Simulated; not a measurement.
## B_Si (0) in a 72-atom cell of SiO2 (P3_121)

Wanted: the geometry of B_Si at charge 0 in SiO2 (P3_121), and the states that it brings. We take a cell of 72 host atoms with 1 Si taken out and 1 B put in.

Method: plane-wave PAW DFT, r2SCAN; relaxation and single points of a defect supercell.

**1. Set-up**

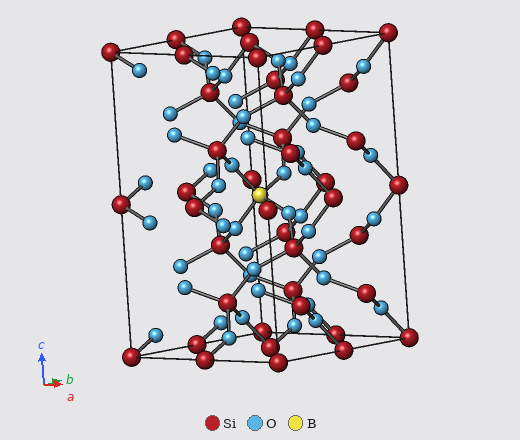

Start, viewed slightly off an axis; silicon red, oxygen blue, boron yellow. Bonds to atoms that aren't drawn are left out. Some periodic images of atoms are drawn too.

The cell holds 72 atoms: 23 Si, 48 O and 1 B. Its edges and angles: a = 9.842 Å, b = 9.842 Å, c = 10.833 Å, α = 90.0°, β = 90.0°, γ = 120.0°. It derives from SiO2 (space group P3_121). Nearest the centre at fractional (0.266, 0.266, 0.500): B10 at 0.00 Å, O9 at 1.61 Å, O14 at 1.61 Å, O16 at 1.62 Å, O4 at 1.62 Å, Si30 at 3.06 Å, Si38 at 3.06 Å, Si12 at 3.06 Å.

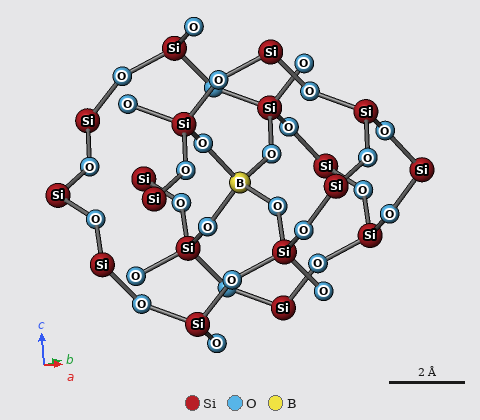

The atoms within 5 Å of the centre.

Known beforehand: the electronic dielectric constant, (2.49, 2.49, 2.52), and the static one, (4.64, 4.64, 4.86), computed on the host (DFPT, PBEsol, on the r2SCAN cell), and a cell off the functional's own equilibrium shifts the ionic part.

The cell's shortest repeat is 9.8 Å.

The total moment is held at 1 μB.

**2. Relaxing the atoms, r2SCAN**

Random displacements of about 0.05 Å break the site symmetry at the start, so that the relaxation can reach a distorted minimum if there is one. Forces are taken at one point at (¼, ¼, ¼). The electron count is odd, so at least one spin is unpaired; this run locks the moment at 1 μB.

The input, q0_M1.relax/input.yaml:

```yaml
crystal:
  lattice:
    - [9.84220413, 0.0, 0.0]
    - [-4.92110207, 8.52359881, 0.0]
    - [0.0, 0.0, 10.83306953]
  atoms:
    - { symbol: Si, position: [0.26551436, 0.26551436, 0.0] }
    - { symbol: Si, position: [0.0, 0.23448564, 0.33333333] }
    - { symbol: Si, position: [0.23448564, 0.0, 0.16666667] }
    - { symbol: O, position: [0.13451903, 0.2066065, 0.39229212] }
    - { symbol: O, position: [0.2933935, 0.42791253, 0.05895878] }
    - { symbol: O, position: [0.07208747, 0.36548097, 0.22562545] }
    - { symbol: O, position: [0.2066065, 0.13451903, 0.10770788] }
    - { symbol: O, position: [0.36548097, 0.07208747, 0.27437455] }
    - { symbol: O, position: [0.42791253, 0.2933935, 0.44104122] }
    - { symbol: B, position: [0.26551436, 0.26551436, 0.5] }
    - { symbol: Si, position: [0.0, 0.23448564, 0.83333333] }
    - { symbol: Si, position: [0.23448564, 0.0, 0.66666667] }
    - { symbol: O, position: [0.13451903, 0.2066065, 0.89229212] }
    - { symbol: O, position: [0.2933935, 0.42791253, 0.55895878] }
    - { symbol: O, position: [0.07208747, 0.36548097, 0.72562545] }
    - { symbol: O, position: [0.2066065, 0.13451903, 0.60770788] }
    - { symbol: O, position: [0.36548097, 0.07208747, 0.77437455] }
    - { symbol: O, position: [0.42791253, 0.2933935, 0.94104122] }
    - { symbol: Si, position: [0.26551436, 0.76551436, 0.0] }
    - { symbol: Si, position: [0.0, 0.73448564, 0.33333333] }
    - { symbol: Si, position: [0.23448564, 0.5, 0.16666667] }
    - { symbol: O, position: [0.13451903, 0.7066065, 0.39229212] }
    - { symbol: O, position: [0.2933935, 0.92791253, 0.05895878] }
    - { symbol: O, position: [0.07208747, 0.86548097, 0.22562545] }
    - { symbol: O, position: [0.2066065, 0.63451903, 0.10770788] }
    - { symbol: O, position: [0.36548097, 0.57208747, 0.27437455] }
    - { symbol: O, position: [0.42791253, 0.7933935, 0.44104122] }
    - { symbol: Si, position: [0.26551436, 0.76551436, 0.5] }
    - { symbol: Si, position: [0.0, 0.73448564, 0.83333333] }
    - { symbol: Si, position: [0.23448564, 0.5, 0.66666667] }
    - { symbol: O, position: [0.13451903, 0.7066065, 0.89229212] }
    - { symbol: O, position: [0.2933935, 0.92791253, 0.55895878] }
    - { symbol: O, position: [0.07208747, 0.86548097, 0.72562545] }
    - { symbol: O, position: [0.2066065, 0.63451903, 0.60770788] }
    - { symbol: O, position: [0.36548097, 0.57208747, 0.77437455] }
    - { symbol: O, position: [0.42791253, 0.7933935, 0.94104122] }
    - { symbol: Si, position: [0.76551436, 0.26551436, 0.0] }
    - { symbol: Si, position: [0.5, 0.23448564, 0.33333333] }
    - { symbol: Si, position: [0.73448564, 0.0, 0.16666667] }
    - { symbol: O, position: [0.63451903, 0.2066065, 0.39229212] }
    - { symbol: O, position: [0.7933935, 0.42791253, 0.05895878] }
    - { symbol: O, position: [0.57208747, 0.36548097, 0.22562545] }
    - { symbol: O, position: [0.7066065, 0.13451903, 0.10770788] }
    - { symbol: O, position: [0.86548097, 0.07208747, 0.27437455] }
    - { symbol: O, position: [0.92791253, 0.2933935, 0.44104122] }
    - { symbol: Si, position: [0.76551436, 0.26551436, 0.5] }
    - { symbol: Si, position: [0.5, 0.23448564, 0.83333333] }
    - { symbol: Si, position: [0.73448564, 0.0, 0.66666667] }
    - { symbol: O, position: [0.63451903, 0.2066065, 0.89229212] }
    - { symbol: O, position: [0.7933935, 0.42791253, 0.55895878] }
    - { symbol: O, position: [0.57208747, 0.36548097, 0.72562545] }
    - { symbol: O, position: [0.7066065, 0.13451903, 0.60770788] }
    - { symbol: O, position: [0.86548097, 0.07208747, 0.77437455] }
    - { symbol: O, position: [0.92791253, 0.2933935, 0.94104122] }
    - { symbol: Si, position: [0.76551436, 0.76551436, 0.0] }
    - { symbol: Si, position: [0.5, 0.73448564, 0.33333333] }
    - { symbol: Si, position: [0.73448564, 0.5, 0.16666667] }
    - { symbol: O, position: [0.63451903, 0.7066065, 0.39229212] }
    - { symbol: O, position: [0.7933935, 0.92791253, 0.05895878] }
    - { symbol: O, position: [0.57208747, 0.86548097, 0.22562545] }
    - { symbol: O, position: [0.7066065, 0.63451903, 0.10770788] }
    - { symbol: O, position: [0.86548097, 0.57208747, 0.27437455] }
    - { symbol: O, position: [0.92791253, 0.7933935, 0.44104122] }
    - { symbol: Si, position: [0.76551436, 0.76551436, 0.5] }
    - { symbol: Si, position: [0.5, 0.73448564, 0.83333333] }
    - { symbol: Si, position: [0.73448564, 0.5, 0.66666667] }
    - { symbol: O, position: [0.63451903, 0.7066065, 0.89229212] }
    - { symbol: O, position: [0.7933935, 0.92791253, 0.55895878] }
    - { symbol: O, position: [0.57208747, 0.86548097, 0.72562545] }
    - { symbol: O, position: [0.7066065, 0.63451903, 0.60770788] }
    - { symbol: O, position: [0.86548097, 0.57208747, 0.77437455] }
    - { symbol: O, position: [0.92791253, 0.7933935, 0.94104122] }
  host:
    repeats: [2, 2, 2]
    atoms:
      - { symbol: Si, position: [0.53102872, 0.53102872, 0.0] }
      - { symbol: Si, position: [0.0, 0.46897128, 0.66666667] }
      # ... 7 more atoms of the perfect host
basis:
  ecutwfc: 500
  xc_grid: 2
hamiltonian:
  xc: r2scan
  pseudopotentials: { kind: paw, paw: { folder: soft_1 } }
kpoints:
  mp_grid: { grid: [1, 1, 1], shift: [0.25, 0.25, 0.25] }
magnetization:
  spin_polarized: true
  initial_magnetization: 1
  spin_locking: { lock_magnetization: hard }
scf:
  occupations: { method: fixed }
  max_iter: 80
output:
  forces: true
  charged_corrections:
    epsilon: [2.49, 2.49, 2.52]
    static_epsilon: [4.64, 4.64, 4.86]
    defect_position: [0.265514, 0.265514, 0.5]
relax:
  f_tol: 0.02
  max_steps: 80
  random_displacement: { amplitude: 0.05, seed: 955 }
checkpoint:
  write: "../q0_M1.relax.run"
  compress: false
  write_wavefunctions: true
  write_every: 100000
```

Launch:

```sh
$ dft run input.yaml --threads 8 --pin off --max-ram 22609MiB --backend cpu --events-out ev --progress --plain --runs-dir out
```

Numbers of over 12 decimals in the logs are rounded to 6 here.

The log of the run:

```text
[... repeated set-up lines and file paths are left out, and long positions are rounded to six places ...]
Warning: This run holds its total moment fixed (magnetization.spin_locking.lock_magnetization: hard) and mixes its density by anderson or broyden (scf.mixing.algorithm, typed or taken by auto). [...]
Engine: dft, aarch64-unknown-linux-gnu
Pseudopotentials: kind: paw
Pseudopotential: Si, paw, valence charge 4, recommended cutoff 500 eV (meta_gga), soft_1/Si.paw
Pseudopotential: O, paw, valence charge 6, recommended cutoff 500 eV (meta_gga), soft_1/O.paw
Pseudopotential: B, paw, valence charge 3, recommended cutoff 500 eV (meta_gga), soft_1/B.paw
Functional definition: r2SCAN
  parameter k0 = 0.174
  parameter k1 = 0.065
  parameter a1 = 4.9479
  exchange = r2scan_x(k0 = k0, k1 = k1, a1 = a1)
  correlation = r2scan_c
Crystal: 72 atoms, lattice volume = 908.797 Å³
Basis set: ecut = 500 eV, 23025 PW (Γ), exchange–correlation on 144×144×160 points (8 copies of the dense FFT grid, shifted against one another)
Bands: 264, of which v1, the nominal top of the filled ones, is band 192 counted from 1 (191 counted from 0)
Symmetry: 1 space group operations
k-points: 1
Non-local potential: Si, projectors of the file, l = 0: 2, l = 1: 2, l = 2: 1
Non-local potential: O, projectors of the file, l = 0: 2, l = 1: 2, l = 2: 1
Non-local potential: B, projectors of the file, l = 0: 2, l = 1: 2, l = 2: 1
PAW form: soft (Blöchl's): semilocal exchange-correlation on the pseudo side does not see the compensation charge
PAW frozen core: Si, regenerated for the run's functional (the file was generated under x = pbe(κ = 0.804, μ = 0.219515), c = pbe(β = 0.066725))
PAW frozen core: O, regenerated for the run's functional (the file was generated under x = pbe(κ = 0.804, μ = 0.219515), c = pbe(β = 0.066725))
PAW frozen core: B, regenerated for the run's functional (the file was generated under x = pbe(κ = 0.804, μ = 0.219515), c = pbe(β = 0.066725))
PAW one-centre angular grid: Si, 302 points (default); XC on 160 Gauss nodes
PAW one-centre angular grid: O, 302 points (default); XC on 160 Gauss nodes
PAW one-centre angular grid: B, 302 points (default); XC on 223 of its mesh's 2233 points in the sphere
Initial density: superposition of atomic densities (chi_scale 0.1, normalization cell, long waves kept (reshape's long-wave potential 0.13 eV rms))
Starting moments: Σ|m| = 1 μB on 72 of 72 sites
Initial wavefunctions: pseudopotential atomic-orbital guess
Functional: x = r2scan, c = r2scan; τ floored in thin density (d = 2e-4 eV/Å³)
SCF iter   1: F=—  HF=-42259.129383 eV  |F-HF|=—  |Δ(HF+E_count)|=         —  Δρ=6.49e-2 (↑6.46e-2 ↓6.49e-2)  dr2=1.38e2  dr2_τ=4.00e0  dr2_m=3.71e-1  M=1.000 μB ∫|m|=1.046 μB  β_m=1.20  ethr=3.10e-3  ⟨swp⟩=6.0  Hψ=1720  notcnv=0  defer=140
preconditioner: auto → Resta (q_TF=auto, 2.362 Å⁻¹)  ε∞=2.6  [insulator: Δε(μ)=0.100 eV  Ē_g=19.100 eV  n_scr=212 (ndim 8)  ℏωp=24.1 eV  f_vac=0.005  ε∞_Penn≈2.6]
spin=Collinear: Resta preconditioning applied to the charge; magnetization (m = ρ↑ − ρ↓) channel mixes plain (no charge-response kernel on spin).
SCF iter   2: F=—  HF=-42232.187531 eV  |F-HF|=—  |Δ(HF+E_count)|=    2.69e1  Δρ=3.18e-2 (↑3.18e-2 ↓3.16e-2)  dr2=3.43e1  dr2_τ=4.12e-1  dr2_m=7.40e-3  M=1.000 μB ∫|m|=1.146 μB  β_m=1.20  ethr=3.10e-3  ⟨swp⟩=3.0  Hψ=941  notcnv=0  defer=139  κ⁻¹=1.0e0(r=1)
SCF iter   3: F=—  HF=-42230.109232 eV  |F-HF|=—  |Δ(HF+E_count)|=    2.08e0  Δρ=1.71e-2 (↑1.62e-2 ↓1.71e-2)  dr2=5.05e0  dr2_τ=9.49e-2  dr2_m=6.27e-2  M=1.000 μB ∫|m|=1.169 μB  β_m=1.20  ethr=3.10e-3  ⟨swp⟩=3.0  Hψ=849  notcnv=0  defer=139  κ⁻¹=5.4e-2(r=2)
SCF iter   4: F=—  HF=-42230.615316 eV  |F-HF|=—  |Δ(HF+E_count)|=   5.06e-1  Δρ=1.12e-2 (↑1.07e-2 ↓1.12e-2)  dr2=1.82e0  dr2_τ=4.93e-2  dr2_m=6.33e-2  M=1.000 μB ∫|m|=1.167 μB  β_m=1.20  ethr=1.32e-3  ⟨swp⟩=2.0  Hψ=763  notcnv=0  defer=141  κ⁻¹=2.5e-2(r=3)
SCF iter   5: F=—  HF=-42230.952800 eV  |F-HF|=—  |Δ(HF+E_count)|=   3.37e-1  Δρ=7.77e-3 (↑5.45e-3 ↓7.77e-3)  dr2=9.25e-1  dr2_τ=1.91e-2  dr2_m=5.75e-2  M=1.000 μB ∫|m|=1.176 μB  β_m=1.20  ethr=4.75e-4  ⟨swp⟩=2.5  Hψ=692  notcnv=0  defer=141  κ⁻¹=7.1e-3(r=4)
SCF iter   6: F=—  HF=-42230.973972 eV  |F-HF|=—  |Δ(HF+E_count)|=   2.12e-2  Δρ=3.61e-3 (↑3.60e-3 ↓3.61e-3)  dr2=2.16e-1  dr2_τ=6.11e-3  dr2_m=6.02e-3  M=1.000 μB ∫|m|=1.162 μB  β_m=1.20  ethr=2.42e-4  ⟨swp⟩=2.0  Hψ=711  notcnv=0  defer=141  κ⁻¹=4.3e-3(r=5)
SCF iter   7: F=—  HF=-42231.052801 eV  |F-HF|=—  |Δ(HF+E_count)|=   7.88e-2  Δρ=2.54e-3 (↑8.70e-4 ↓2.54e-3)  dr2=8.60e-2  dr2_τ=1.96e-3  dr2_m=1.19e-2  M=1.000 μB ∫|m|=1.172 μB  β_m=1.20  ethr=5.63e-5  ⟨swp⟩=3.0  Hψ=810  notcnv=0  defer=141  κ⁻¹=2.9e-4(r=6)
SCF iter   8: F=—  HF=-42231.054812 eV  |F-HF|=—  |Δ(HF+E_count)|=   2.01e-3  Δρ=1.69e-3 (↑6.62e-4 ↓1.69e-3)  dr2=3.43e-2  dr2_τ=9.80e-4  dr2_m=5.55e-3  M=1.000 μB ∫|m|=1.168 μB  β_m=1.20  ethr=2.25e-5  ⟨swp⟩=2.5  Hψ=641  notcnv=0  defer=141  κ⁻¹=2.9e-4(r=7)
SCF iter   9: F=—  HF=-42231.056575 eV  |F-HF|=—  |Δ(HF+E_count)|=   1.76e-3  Δρ=7.89e-4 (↑5.31e-4 ↓7.89e-4)  dr2=9.83e-3  dr2_τ=2.51e-4  dr2_m=6.87e-4  M=1.000 μB ∫|m|=1.168 μB  β_m=1.20  ethr=8.96e-6  ⟨swp⟩=2.0  Hψ=768  notcnv=0  defer=141  κ⁻¹=2.2e-5(r=8)
[...]
relax step   6: F+E_penalty+E_count = -42235.14069566 eV  Δ(F+E_penalty+E_count) = +4.100e-3 eV  max|allowed force component| = 3.741e-1 eV/Å  Δτ_max = 0.0715 Å  (11 SCF iters, dr2 threshold 3.30e-6 eV, rejected (line search))
relax step   7: F+E_penalty+E_count = -42235.15477532 eV  Δ(F+E_penalty+E_count) = -9.980e-3 eV  max|allowed force component| = 1.568e-1 eV/Å  Δτ_max = 0.0347 Å  (15 SCF iters, accepted)
relax step   8: F+E_penalty+E_count = -42235.15567902 eV  Δ(F+E_penalty+E_count) = -9.037e-4 eV  max|allowed force component| = 9.822e-2 eV/Å  Δτ_max = 0.0379 Å  (11 SCF iters, dr2 threshold 1.54e-6 eV, accepted)
relax step   9: F+E_penalty+E_count = -42235.15784066 eV  Δ(F+E_penalty+E_count) = -2.162e-3 eV  max|allowed force component| = 3.027e-2 eV/Å  Δτ_max = 0.0192 Å  (10 SCF iters, dr2 threshold 3.78e-6 eV, accepted)
[...]
relax step  10: F+E_penalty+E_count = -42235.15805093 eV  Δ(F+E_penalty+E_count) = -2.103e-4 eV  max|allowed force component| = 1.343e-2 eV/Å  Δτ_max = 0.0130 Å  (11 SCF iters, accepted)
NSCF: frozen V_eff on 1 k-points
the band table was solved once a step of the walk had ended and its energy, with any forces and stress, was formed, with the checks that follow a solve (2899 applications of the Hamiltonian). They found nothing against the state; [...]
iter 1 solved again at ethr=5.94e-12 eV; its pass at ethr=3.10e-3 eV (dr2=2.27e-8 eV) is discarded
SCF iter   1: F=—  HF=-42235.158051 eV  |F-HF|=—  |Δ(HF+E_count)|=         —  Δρ=1.17e-6 (↑9.11e-7 ↓1.17e-6)  dr2=2.27e-8  dr2_τ=5.95e-10  dr2_m=1.14e-9  M=1.000 μB ∫|m|=1.156 μB  β_m=1.20  ethr=5.94e-12  ⟨swp⟩=1.0  Hψ=1468  notcnv=0
SCF iter   2: F=-42235.158051 eV  HF=-42235.158051 eV  |F-HF|=1.20e-8  |Δ(HF+E_count)|=   8.66e-9  Δρ=7.00e-7 (↑7.00e-7 ↓6.83e-7)  dr2=1.14e-8  dr2_τ=2.45e-10  dr2_m=2.25e-11  M=1.000 μB ∫|m|=1.156 μB  ethr=5.92e-12  ⟨swp⟩=3.0  Hψ=1088  notcnv=0
SCF 11 converged in 2 iterations: F = -42235.158051 eV  dr2 = 1.14e-8
NSCF: frozen V_eff on 1 k-points
the band table was solved once a step of the walk had ended and its energy, with any forces and stress, was formed, with the checks that follow a solve (1854 applications of the Hamiltonian). They found nothing against the state; [...]
SCF converged after 2 iterations
Stability not checked: this state was not tested for a lower state beside it, because the mixer in use, unlike msr1, does not test its closes by its own steps (another_mixer; see scf.mixing.algorithm and scf.lower_state_search)
Magnetization: 1.0000 μB (192.0000 up, 191.0000 down)
Absolute magnetization: 1.1559 μB (∫|ρ↑−ρ↓|, with the PAW one-centre terms)
Spin contamination: 0.0040 ħ² per cell (⟨S²⟩ above its minimum at these occupations)
Per-site moments (μB) at R_I (Å): [(-2.894388007605991e-5, 0.664118), (-0.00179193, 0.664137), (-3.7092446230298334e-5, 0.664663), [... 69 left out ...]
Free energy (F): -42235.158051 eV
Harris-Foulkes:  -42235.158051 eV  (|F-HF|=1.20e-8)
Internal energy: -42235.158051 eV  (E = F + TS)
E sigma→0 (E₀):  -42235.158051 eV
Fermi energy:    2.140692 (↑ 2.012920, ↓ 2.140692) eV
--- Per-component energies (eV) ---
  E_band       = -1986.550805
  E_kinetic    = 9393.763875
  E_local      = -23610.304160  (includes V_loc(G=0)·N_el)
  E_nonlocal   = 2977.982667
  E_hartree    = 8669.061722
  E_xc         = -4694.746083
  E_vxc        = -6205.598408  (∫ρ·V_xc dr)
  E_paw        = -19964.274702  (= ΣΔE_a)
  E_vpaw       = -2269.546153  (= ΣTr[D̂ρ^β])
  E_aug_tail   = 0.013468  (compensation charges beyond the density's cutoff)
  E_vtau       = 389.014397  (kinetic-family band-sum trace: ∫τ·v_τ [+ j·A + Jᵃ·Aᵃ] dr)
  E_ewald      = -15003.345261
  E_core_change = -3.309578  (= ΣΔE_core)
  E_smearing   = -0.000000  (= −TS)
  E_closure    = 0.000000  (closes the sum)
  Σ components = -42235.158051   (vs F -42235.158051, Δ=0.00e0)
--- Forces (eV/Å), atoms counted from 1 ---
  atom   1  Si     0.00031162    -0.00115033     0.00081650
  atom   2  Si     0.01122989     0.00180268     0.01001621
  [... 1 atom left out ...]
  atom   4  O     -0.00903847     0.00434223     0.00238633
  [... 4 atoms left out ...]
  atom   9  O      0.00342924    -0.00447103    -0.01298926
  atom  10  B      0.00233357    -0.01342744    -0.00836623
  [... 1 atom left out ...]
  atom  12  Si    -0.00049266     0.00647558    -0.00298738
  [... 1 atom left out ...]
  atom  14  O     -0.00246387     0.00188117    -0.00669947
  [... 1 atom left out ...]
  atom  16  O      0.00107465    -0.00044070    -0.00529363
  [... 13 atoms left out ...]
  atom  30  Si    -0.00425717     0.00228468     0.00856880
  [... 1 atom left out ...]
  atom  32  O     -0.00020908    -0.00040425     0.00202823
  [... 5 atoms left out ...]
  atom  38  Si    -0.00866674     0.00506271     0.00342976
  [... 34 atoms left out ...]
  max |Σ_I F_I| component: 7.03e-4 eV/Å
--- Band table (eV) ---
  k-point 0 ↑: bands = ["-18.3710", "-18.2198", "-18.1592", "-18.1177", [... 256 left out ...] "14.8520", "14.9201", "14.9486", "15.0553"]
  k-point 0 ↓: bands = ["-18.2950", "-18.1457", "-18.1389", "-18.0835", [... 256 left out ...] "14.8610", "14.9283", "14.9561", "15.0625"]
--- Relaxed structure (10 steps of the walk, 9 accepted, 0 SCFs on fresh bases) ---
  F+E_penalty+E_count = -42235.15805093 eV   max|allowed force component| = 1.343e-2 eV/Å
  atoms:
    - { symbol: Si, position: [0.261283, 0.261344, -0.000725] }
    - { symbol: Si, position: [0.005043, 0.233186, 0.340598] }
    [... 1 atom left out ...]
    - { symbol: O, position: [0.140733, 0.205915, 0.403898] }
    [... 4 atoms left out ...]
    - { symbol: O, position: [0.408884, 0.288546, 0.444874] }
    - { symbol: B, position: [0.265111, 0.265292, 0.499535] }
    [... 1 atom left out ...]
    - { symbol: Si, position: [0.233219, 0.005215, 0.658150] }
    [... 1 atom left out ...]
    - { symbol: O, position: [0.288528, 0.409154, 0.553884] }
    [... 1 atom left out ...]
    - { symbol: O, position: [0.206099, 0.141089, 0.595179] }
    [... 13 atoms left out ...]
    - { symbol: Si, position: [0.236329, 0.488404, 0.659750] }
    [... 1 atom left out ...]
    - { symbol: O, position: [0.284936, 0.920150, 0.556793] }
    [... 5 atoms left out ...]
    - { symbol: Si, position: [0.488244, 0.236404, 0.338925] }
    [... 34 atoms left out ...]
```

The job ended after 4.7 min (8 threads of Arm Neoverse V2, shared host; peak memory 3.7 GiB; 36 min of CPU time).

(Continued in part 2 of 2.)

[Logs are printed without paths, hosts, clocks, repeated set-up lines and the standing remarks that a program may print on its own settings, such as how far it seeks lower states.]

[Hosts, paths, dates, database ids (printed as entryN), source tags and the programs' standing remarks are cut or masked in the printed files.]

[A defect's name tells the site on which it was built; relaxed atoms can leave that site.]

[For some hosts the program warned that the k-mesh of the response run may be too coarse for force constants and the static dielectric constant; such warnings are not shown here.]
